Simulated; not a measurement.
# Rb₃As seen along its three axes

Rb₃As (space group P6₃/mmc, No. 194), a = 6.024 Å and c = 10.631 Å. This is the relaxed structure, by PBEsol.

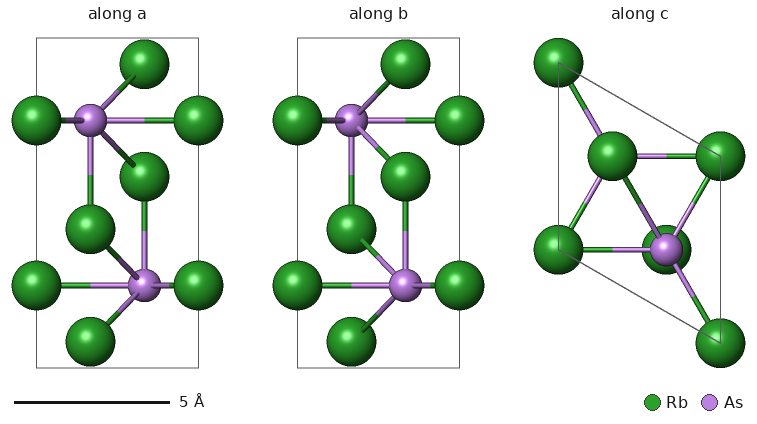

Down c the outline of the cell is a rhombus with angles of 60° and 120°, 6.02 Å on a side. The other two views show the cell's height c = 10.63 Å.

Atoms that lie behind one another merge in such a view: the 14 balls drawn show at 10 places down a, 10 places down b and 6 places down c.

The structure is taken as given: this run doesn't tell whether it is the form that the compound takes at room conditions.

The run (cell relaxation, PBEsol, Rb3As, 8 atoms, k-mesh 8×8×4, cutoff 420 eV) took 2.4 min on 1 thread of Arm Neoverse V2, shared host.
